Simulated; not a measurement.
## CrB: 5 runs along one coordinate

System: CrB (Cmcm, 4 atoms in the cell).
Method: Kohn-Sham DFT of a periodic cell, LDA, built-in PAW, spin-polarised.

The 5 runs differ only in the geometry, by an even scaling of the cell at fixed fractional positions. The structure derives from an entry of the Crystallography Open Database.

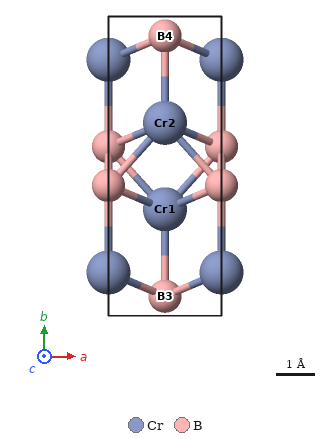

Figure 1. The structure of run 3 (ball-and-stick view of the cell 2 times as large as that of the calculation, set on its symmetry axes, along the c axis; atoms are numbered from 1 in the order of the input).

**Input of run 3**
```yaml
crystal:
  lattice:
    - [1.4943314123, -3.9550206259, 0.0]
    - [1.4943314123, 3.9550206259, 0.0]
    - [0.0, 0.0, 2.9514177844]
  atoms:
    - { symbol: Cr, position: [0.1445, 0.8555, 0.25], spin: 3.0 }
    - { symbol: Cr, position: [0.8555, 0.1445, 0.75], spin: 3.0 }
    - { symbol: B, position: [0.435, 0.565, 0.25] }
    - { symbol: B, position: [0.565, 0.435, 0.75] }
hamiltonian:
  xc: lda
  pseudopotentials: { kind: paw }
magnetization:
  spin_polarized: true
kpoints:
  mp_grid: { grid: [10, 10, 9] }
scf:
  occupations: { method: fermi_dirac, width: 0.05 }
output:
  forces: true
  stress: true
  eigenvalues: true
```

Command:
```bash
dft run input.yaml --threads 2 --pin off --max-ram 5632MiB --backend cpu --events-out ev --progress --plain --runs-dir out
```

Run 2 differs from it as follows:
```diff
-    - [1.4943314123, -3.9550206259, 0.0]
-    - [1.4943314123, 3.9550206259, 0.0]
-    - [0.0, 0.0, 2.9514177844]
+    - [1.4845, -3.929, 0.0]
+    - [1.4845, 3.929, 0.0]
+    - [0.0, 0.0, 2.932]
```

**Results, with one run withheld**

```tsv
run	volume per atom (Å³)	free energy per atom, from the lowest run given (meV)	pressure (GPa)
1	8.209	0.00	−9.95
2	8.551	?	?
3	8.722	58.95	−26.00
4	8.893	89.04	−30.28
5	9.064	123.43	−34.12
```

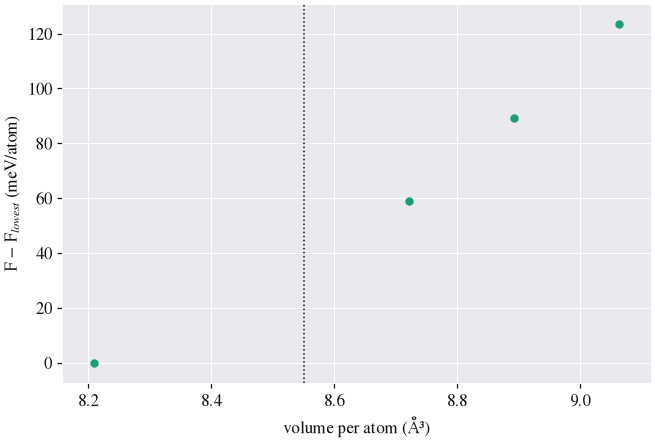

Figure 2. Free energy per atom of the runs given; the dotted line marks run 2.

What should run 2 give?

A quadratic polynomial in V^(−2/3) (the Birch–Murnaghan form), fitted to the 4 runs given, misses them by at most 0.01 meV per atom. With x = V^(−2/3) − 0.23619 Å⁻², it reads F = 57.313 − 8880.2 x + 3.0138e+05 x² (meV per atom). At run 2 it gives 33.73 meV per atom, and the run itself gives 33.71. The slope of the fit gives a pressure −dF/dV of −21.21 GPa there, and the run prints −21.22 GPa. The fit has no minimum inside this range.

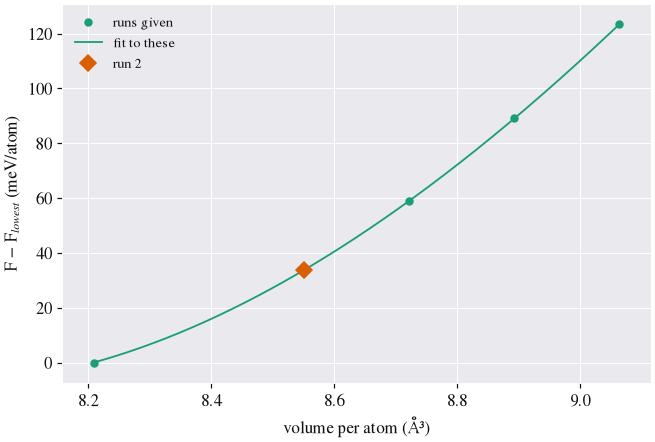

Figure 3. The fit and the withheld run.

**Output, shortened to warnings, some set-up lines, iterations and results (run 2)**
```
WARN: the starting moments were not kept: the SCF closed with an absolute magnetisation of 5.1e-7 μB, where they sum to 6 μB in size (2 sites). That is at most 0.1 of that sum. Measured as dr2_m measures the in/out step, that magnetisation stands 1.2e-13 eV from none, at or under the dr2_threshold of 1.0e-7 eV: it is no larger than a step whose dr2_m would equal this threshold. The system may …
Basis set: ecut = 420 eV, 637 PW (Γ)
Symmetry: 8 space group operations
k-points: 155 of 900
Initial density: superposition of atomic densities (chi_scale 0.1, normalization cell)
[...]
SCF iter   1: F=—  HF=-6959.295209 eV  |F-HF|=—  |Δ(HF+E_count)|=         —  Δρ=3.18e-1 (↑3.18e-1 ↓9.13e-2)  dr2=3.50e1  dr2_m=1.02e1  M=0.389 μB ∫|m|=0.549 μB  β_m=0.30  …
SCF iter   2: F=—  HF=-6951.106885 eV  |F-HF|=—  |Δ(HF+E_count)|=    8.19e0  Δρ=1.85e-1 (↑1.85e-1 ↓8.19e-2)  dr2=8.80e0  dr2_m=4.94e0  M=0.420 μB ∫|m|=0.533 μB  β_m=0.49  …
SCF iter   3: F=—  HF=-6947.561587 eV  |F-HF|=—  |Δ(HF+E_count)|=    3.55e0  Δρ=4.88e-2 (↑3.95e-2 ↓4.88e-2)  dr2=1.53e-1  dr2_m=5.47e-1  M=0.267 μB ∫|m|=0.326 μB  β_m=0.68  …
SCF iter   4: F=—  HF=-6947.831377 eV  |F-HF|=—  |Δ(HF+E_count)|=   2.70e-1  Δρ=1.07e-2 (↑3.14e-3 ↓1.07e-2)  dr2=5.18e-2  dr2_m=9.76e-3  M=0.040 μB ∫|m|=0.063 μB  β_m=0.84  …
SCF iter   5: F=—  HF=-6947.829695 eV  |F-HF|=—  |Δ(HF+E_count)|=   1.68e-3  Δρ=1.57e-3 (↑1.57e-3 ↓8.95e-4)  dr2=1.96e-3  dr2_m=8.13e-5  M=-0.004 μB ∫|m|=0.005 μB  β_m=0.81  …
SCF iter   6: F=—  HF=-6947.831935 eV  |F-HF|=—  |Δ(HF+E_count)|=   2.24e-3  Δρ=1.71e-3 (↑1.71e-3 ↓1.60e-3)  dr2=2.93e-3  dr2_m=1.64e-6  M=0.000 μB ∫|m|=0.001 μB  β_m=0.91  …
SCF iter   7: F=—  HF=-6947.832358 eV  |F-HF|=—  |Δ(HF+E_count)|=   4.22e-4  Δρ=6.53e-4 (↑6.53e-4 ↓3.04e-4)  dr2=2.40e-4  dr2_m=1.21e-5  M=0.002 μB ∫|m|=0.002 μB  β_m=0.94  …
SCF iter   8: F=—  HF=-6947.832418 eV  |F-HF|=—  |Δ(HF+E_count)|=   6.03e-5  Δρ=1.79e-4 (↑1.79e-4 ↓6.46e-5)  dr2=5.57e-6  dr2_m=4.15e-6  M=0.001 μB ∫|m|=0.001 μB  β_m=0.97  …
SCF iter   9: F=—  HF=-6947.832420 eV  |F-HF|=—  |Δ(HF+E_count)|=   1.73e-6  Δρ=2.87e-5 (↑2.87e-5 ↓1.31e-5)  dr2=1.46e-7  dr2_m=1.19e-7  M=0.000 μB ∫|m|=0.000 μB  β_m=0.99  …
SCF iter  10: F=—  HF=-6947.832420 eV  |F-HF|=—  |Δ(HF+E_count)|=   2.73e-9  Δρ=2.01e-6 (↑1.23e-6 ↓2.01e-6)  dr2=9.02e-10  dr2_m=4.74e-10  M=-0.000 μB ∫|m|=0.000 μB  β_m=0.91 …
SCF iter  11: F=—  HF=-6947.832420 eV  |F-HF|=—  |Δ(HF+E_count)|=  6.56e-10  Δρ=5.10e-7 (↑5.10e-7 ↓3.69e-7)  dr2=3.08e-10  dr2_m=4.26e-12  M=-0.000 μB ∫|m|=0.000 μB  β_m=0.95 …
SCF iter  12: F=-6947.832420 eV  HF=-6947.832420 eV  |F-HF|=5.18e-11  |Δ(HF+E_count)|=  4.09e-11  Δρ=1.90e-7 (↑1.90e-7 ↓1.79e-7)  dr2=5.57e-11  dr2_m=4.55e-14  M=-0.000 μB …
SCF 1 converged in 12 iterations: F = -6947.832420 eV  dr2 = 5.57e-11
WARN: the starting moments were not kept: the SCF closed with an absolute magnetisation of 5.1e-7 μB, where they sum to 6 μB in size (2 sites). That is at most 0.1 of that sum. Measured as dr2_m measures the in/out step, that magnetisation stands 1.2e-13 eV from none, at or under the dr2_threshold …
SCF converged after 12 iterations
Magnetization: -0.0000 μB (17.0000 up, 17.0000 down)
Absolute magnetization: 0.0000 μB (∫|ρ↑−ρ↓|, with the PAW one-centre terms)
Spin contamination: 0.0000 ħ² per cell (⟨S²⟩ above its minimum at these occupations)
Per-site moments (μB) at R_I (Å): [(-2.182161791732055e-7, 0.8983753853271025), (-2.1821617915572832e-7, 0.8983753853271025), (2.0585762325880923e-9, 0.737060278771392), (2.058576289375855e-9, 0.737060278771392)]
Free energy (F): -6947.832420 eV
Harris-Foulkes:  -6947.832420 eV  (|F-HF|=5.18e-11)
Internal energy: -6947.808905 eV  (E = F + TS)
E sigma→0 (E₀):  -6947.820662 eV
Entropy (-TS):   -0.023515 eV (-5.879 meV/atom)
Fermi energy:    17.399135 eV
--- Per-component energies (eV) ---
  E_band       = -287.130361
  E_kinetic    = 788.217884
  E_local      = -2684.045815  (includes V_loc(G=0)·N_el)
  E_nonlocal   = 188.465998
  E_hartree    = 1170.636938
  E_xc         = -344.562051
  E_vxc        = -436.127246  (∫ρ·V_xc dr)
[...]
```

Warnings of the run: some starting moments were not kept.

Run times: 5 timed runs behind this (LDA single point; inputs of 4 atoms) took 14 to 21 s of wall time each (median 15 s), on 2 threads of AMD EPYC 7R43 (Zen 3). The hosts were shared with other jobs. The program was a development build.
